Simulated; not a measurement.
# Dielectric function of CsPbBr₃

CsPbBr₃, cubic, space group Pm3̄m (No. 221), a = 5.870 Å. The response was computed with PBE, from independent transitions between the bands, on a mesh of 6 × 6 × 6 k-points, with Gaussian lines of 0.25 eV full width.

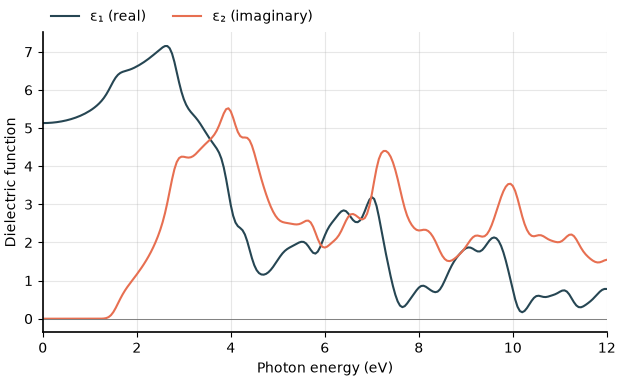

**What refractive index does the plot give for light well below the gap?** √5.13 = 2.26.

**At which photon energy is ε₂ largest?** At 4.0 eV.

Weak waves in the curves can still stem from the k-mesh. The attraction between electron and hole is left out; it would move strength to lower energies. Local fields are left out too. PBE as a rule gives too small a gap, while the missing spin–orbit coupling, sizeable for Pb, as a rule widens it. As a pure bulk crystal this form is stable only at raised temperature.

Run time: 29 s on 4 threads of Arm Neoverse V2, shared host (SCF and optical response, PBE, CsPbBr3, 5 atoms, k-mesh 4×4×4, cutoff 420 eV, dense mesh 6×6×6).
